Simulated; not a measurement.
# Geometry relaxation, with input and output: HF

The run: geometry relaxation of HF. Method and program: RKS PBE0-D4/def2-TZVP.

Figures and captions count atoms from 1; the log counts them from 0 in places.

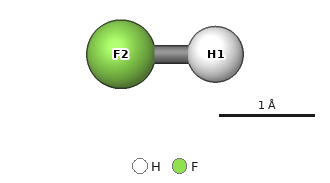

Fig. 1: The input geometry (ball-and-stick view, seen on its broad side; atoms are numbered from 1 in the order of the input).

## Key numbers

- outcome: converged
- total energy: −2731.8032 eV
- mean-field energy: −2731.8017 eV
- dispersion energy: −0.0015 eV
- SCF solution under orbital rotations: stable
- largest force (length of the vector) at the end: under 0.001 eV/Å
- dipole moment: 1.93 D
- hardware: 4 threads of Oxide Virtual Turin-like, 27 GiB of memory available, shared host
- wall time: 0.86 s (CPU time 1.8 s)
- peak memory: 0.49 GiB

## Input
```yaml
crystal:
  periodic: [false, false, false]
  atoms:
    - {symbol: H, position_ang: [-0.190545, -0.348552, 2.001694]}
    - {symbol: F, position_ang: [0.056849, -1.167657, 2.506808]}
basis:
  gaussian: {orbitals: def2-TZVP}
hamiltonian: {xc: pbe0, dispersion: d4}
relax: {f_tol: 0.005, max_steps: 200}
```

Launched with:
```bash
dft run in.yaml --threads 4 --pin off --events-out ev --progress --plain --max-ram 9574MiB
```

## What the program printed
```
Functional definition: PBE0
  name "PBE0"
  cite "Adamo & Barone, J. Chem. Phys. 110, 6158 (1999) doi:10.1063/1.478522"
  cite "Perdew, Burke & Ernzerhof, Phys. Rev. Lett. 77, 3865 (1996) doi:10.1103/PhysRevLett.77.3865"
  parent pbe
  parameter a = 0.25
  parameter kappa = 0.804
  parameter beta = 0.06672455060314922
  exchange = (1 - a)*pbe_x(kappa = kappa, mu = beta*pi^2/3) + a*exact_x
  correlation = pbe_c(beta = beta)
200 factors; their error is unknown
mean field evaluation 1: about -2730.2492 eV, gradient 3.1e1 eV
mean field evaluation 2: about -2728.6422 eV, gradient 4.8e1 eV
mean field evaluation 4: about -2731.6509 eV, gradient 1.7e-1 eV
mean field evaluation 8: about -2731.6634 eV, gradient 1.6e-3 eV
mean field -2731.66340126 eV, -100.3867784083 hartree, gradient 6.8e-6 eV, S^2 0.000000; 0 other end points of the search recorded, 0 dependent functions left out
the calculation of the forces begins
reference -2731.66341054 eV, -100.3867787494 hartree; 5, 5 occupied and 32, 32 virtual orbitals, 200 factors
relax step   1: F+E_penalty+E_count = -2731.66493868 eV  Δ(F+E_penalty+E_count) = +0.000e0 eV  max|allowed force component| = 2.841e0 eV/Å  Δτ_max = 0.0000 Å  (21 SCF iters, accepted)
these checks for a lower state are left out or cut short: starts, cluster_reference, orbital_swaps, neighbouring_geometries, increment
200 factors; their error is unknown
mean field evaluation 16: about -2731.7922 eV, gradient 1.8e-1 eV
mean field -2731.79224274 eV, -100.3915132454 hartree, gradient 2.5e-5 eV, S^2 0.000000; 0 other end points of the search recorded, 0 dependent functions left out
the calculation of the forces begins
reference -2731.79225144 eV, -100.3915135650 hartree; 5, 5 occupied and 32, 32 virtual orbitals, 200 factors
relax step   2: F+E_penalty+E_count = -2731.79376194 eV  Δ(F+E_penalty+E_count) = -1.288e-1 eV  max|allowed force component| = 8.457e-1 eV/Å  Δτ_max = 0.0278 Å  (24 SCF iters, accepted)
these checks for a lower state are left out or cut short: starts, cluster_reference, orbital_swaps, neighbouring_geometries, increment
200 factors; their error is unknown
mean field -2731.80125495 eV, -100.3918444381 hartree, gradient 2.5e-5 eV, S^2 0.000000; 0 other end points of the search recorded, 0 dependent functions left out
the calculation of the forces begins
reference -2731.80126333 eV, -100.3918447461 hartree; 5, 5 occupied and 32, 32 virtual orbitals, 200 factors
relax step   3: F+E_penalty+E_count = -2731.80276699 eV  Δ(F+E_penalty+E_count) = -9.005e-3 eV  max|allowed force component| = 1.937e-1 eV/Å  Δτ_max = 0.0109 Å  (24 SCF iters, accepted)
these checks for a lower state are left out or cut short: starts, cluster_reference, orbital_swaps, neighbouring_geometries, increment
200 factors; their error is unknown
mean field evaluation 32: about -2731.8016 eV, gradient 1.9e-1 eV
mean field -2731.80159522 eV, -100.3918569427 hartree, gradient 2.5e-5 eV, S^2 0.000000; 0 other end points of the search recorded, 0 dependent functions left out
the calculation of the forces begins
reference -2731.80160369 eV, -100.3918572538 hartree; 5, 5 occupied and 32, 32 virtual orbitals, 200 factors
relax step   4: F+E_penalty+E_count = -2731.80310912 eV  Δ(F+E_penalty+E_count) = -3.421e-4 eV  max|allowed force component| = 9.228e-2 eV/Å  Δτ_max = 0.0028 Å  (25 SCF iters, accepted)
these checks for a lower state are left out or cut short: starts, cluster_reference, orbital_swaps, neighbouring_geometries, increment
200 factors; their error is unknown
mean field -2731.80169896 eV, -100.3918607552 hartree, gradient 2.5e-5 eV, S^2 0.000000; 0 other end points of the search recorded, 0 dependent functions left out
the calculation of the forces begins
reference -2731.80170740 eV, -100.3918610652 hartree; 5, 5 occupied and 32, 32 virtual orbitals, 200 factors
relax step   5: F+E_penalty+E_count = -2731.80321220 eV  Δ(F+E_penalty+E_count) = -1.031e-4 eV  max|allowed force component| = 9.380e-3 eV/Å  Δτ_max = 0.0010 Å  (25 SCF iters, accepted)
these checks for a lower state are left out or cut short: starts, cluster_reference, orbital_swaps, neighbouring_geometries, increment
200 factors; their error is unknown
mean field -2731.80169997 eV, -100.3918607921 hartree, gradient 2.5e-5 eV, S^2 0.000000; 0 other end points of the search recorded, 0 dependent functions left out
the calculation of the forces begins
reference -2731.80170840 eV, -100.3918611022 hartree; 5, 5 occupied and 32, 32 virtual orbitals, 200 factors
relax step   6: F+E_penalty+E_count = -2731.80321326 eV  Δ(F+E_penalty+E_count) = -1.066e-6 eV  max|allowed force component| = 3.933e-5 eV/Å  Δτ_max = 0.0001 Å  (25 SCF iters, accepted)
200 factors; their error is unknown
mean field evaluation 64: about -2731.7890 eV, gradient 1.2e-1 eV
```

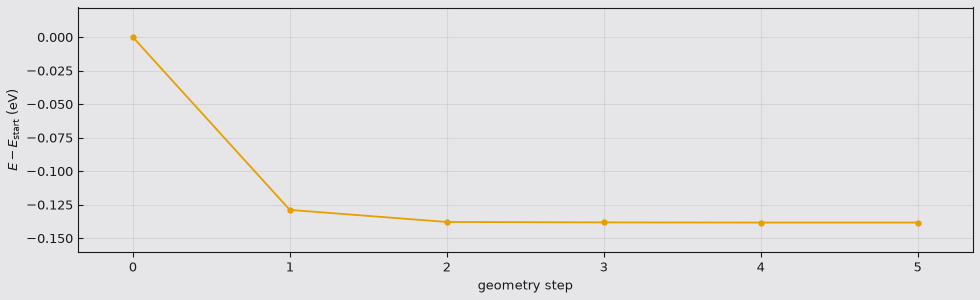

Fig. 2: Progress of the relaxation, step by step (the first geometry is step 0 here and step 1 in the log).

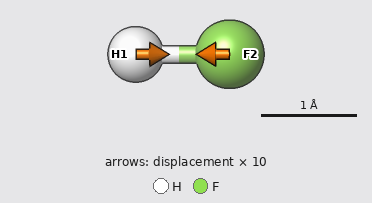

Fig. 3: The starting structure with the displacements as orange arrows, magnified 10 times (ball-and-stick view, seen at an oblique angle). The two geometries are laid on each other by the best rigid fit. The largest moves after the best rigid fit, 0.037 Å, are those of H1 and F2. Largest moves by element: H 0.037 Å, F 0.037 Å. Among the contacts that change: H1–F2 0.994 → 0.920 Å. The energy falls by 0.138 eV in 5 geometry steps. Largest force component: 2.8 eV/Å at the start, under 0.0001 eV/Å at the end. (Atoms are counted from 1 in the order of the input.)

```
mean field -2731.80169997 eV, -100.3918607921 hartree, gradient 2.5e-5 eV, S^2 0.000000; 1 other end points of the search recorded, 0 dependent functions left out
the calculation of the forces begins
reference -2731.80170840 eV, -100.3918611022 hartree; 5, 5 occupied and 32, 32 virtual orbitals, 200 factors
Total energy: -2731.80322170 eV, -100.3919167147 hartree
Atom 0 at    -0.181387    -0.378874     2.020392 Å, force     0.000012    -0.000039     0.000024 eV/Å
Atom 1 at     0.047691    -1.137335     2.488110 Å, force    -0.000012     0.000039    -0.000024 eV/Å
Dipole moment:    -0.099798     0.330426    -0.203762 e Å
```

## Trajectory as extended XYZ (Å, eV, eV/Å), 6 frames, from step=1 to step=6
```
2
Properties=species:S:1:pos:R:3:forces:R:3 step=1 energy=-2731.66494
H    -0.1905   -0.3486    2.0017    0.8579  -2.8405   1.7516
F     0.0568   -1.1677    2.5068   -0.8579   2.8405  -1.7516
2
Properties=species:S:1:pos:R:3:forces:R:3 step=2 energy=-2731.79376
H    -0.1836   -0.3714    2.0158    0.2554  -0.8457   0.5215
F     0.0499   -1.1448    2.4927   -0.2554   0.8457  -0.5215
2
Properties=species:S:1:pos:R:3:forces:R:3 step=3 energy=-2731.80277
H    -0.1809   -0.3804    2.0214   -0.0585   0.1937  -0.1194
F     0.0472   -1.1358    2.4871    0.0585  -0.1937   0.1194
2
Properties=species:S:1:pos:R:3:forces:R:3 step=4 energy=-2731.80311
H    -0.1816   -0.3781    2.0199    0.0279  -0.0923   0.0569
F     0.0479   -1.1381    2.4886   -0.0279   0.0923  -0.0569
2
Properties=species:S:1:pos:R:3:forces:R:3 step=5 energy=-2731.80321
H    -0.1814   -0.3790    2.0204   -0.0028   0.0094  -0.0058
F     0.0477   -1.1373    2.4881    0.0028  -0.0094   0.0058
2
Properties=species:S:1:pos:R:3:forces:R:3 step=6 energy=-2731.80321
H    -0.1814   -0.3789    2.0204    0.0000   0.0000   0.0000
F     0.0477   -1.1373    2.4881    0.0000   0.0000   0.0000
```

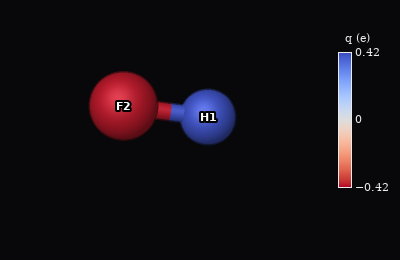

Fig. 4: Mulliken charges, as the colour of each atom (ball-and-stick view, seen at a tilt; atoms are numbered from 1 in the order of the input; Mulliken charges depend strongly on the basis). By element: H +0.40 and F −0.40 e.
